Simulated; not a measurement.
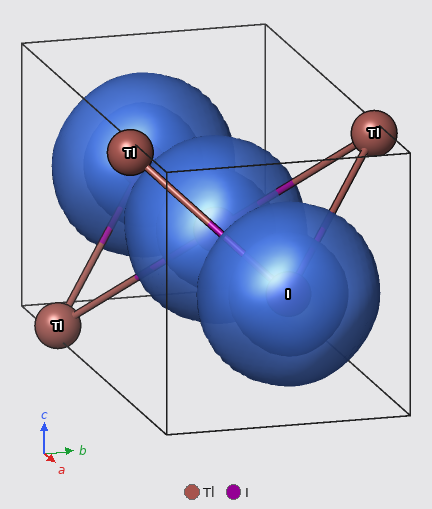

Figure 1: TlI. Isosurface of the electron localisation function at 0.65 (blue), seen slightly off an axis. Only the valence region is drawn (cores and ρ < 0.01 e/Å³ removed). Sticks mark near contacts.

Space group Pmma; changed on purpose from its base cell (mode 4 frozen in at -0.189 Å, normal strain along x +0.0700).

All numbers below come from DFT LDA+D3(BJ), scalar-relativistic, plane waves, PAW.

Q: Identify the bonds, lone pairs and shells in this picture.

A: The ELF exceeds this value in two regions wrapped around I (the valence shell of each), counted in one cell of 4 atoms. Regions shared between cells count once. Along the contacts the grid gives the following. Tl–I (3.42 Å): the ELF peaks at about 0.70 in the valence shell of I, 1.2 Å from its nucleus, and drops to about 0.15 between the two atoms. Tl–I (3.66 Å): the ELF peaks at about 0.75 in the valence shell of I, 1.3 Å from its nucleus, and drops to about 0.10 between the two atoms.

Q: Does the calculation make it a metal, or give it a gap?

A: It is gapped, with a Kohn–Sham gap of 0.88 eV on the k-point mesh, an upper bound to the gap of this method.

Run time: the LDA+D3(BJ) single point behind this (4 atoms in its input) needed 50 s of wall time on one thread of Arm Neoverse N1, with a peak memory of 0.5 GiB. The command was `dft run input.yaml --threads 1 --pin off --max-ram 2048MiB --backend cpu --events-out ev --progress --plain --runs-dir out`. The host was shared with other jobs. The program was a development build.
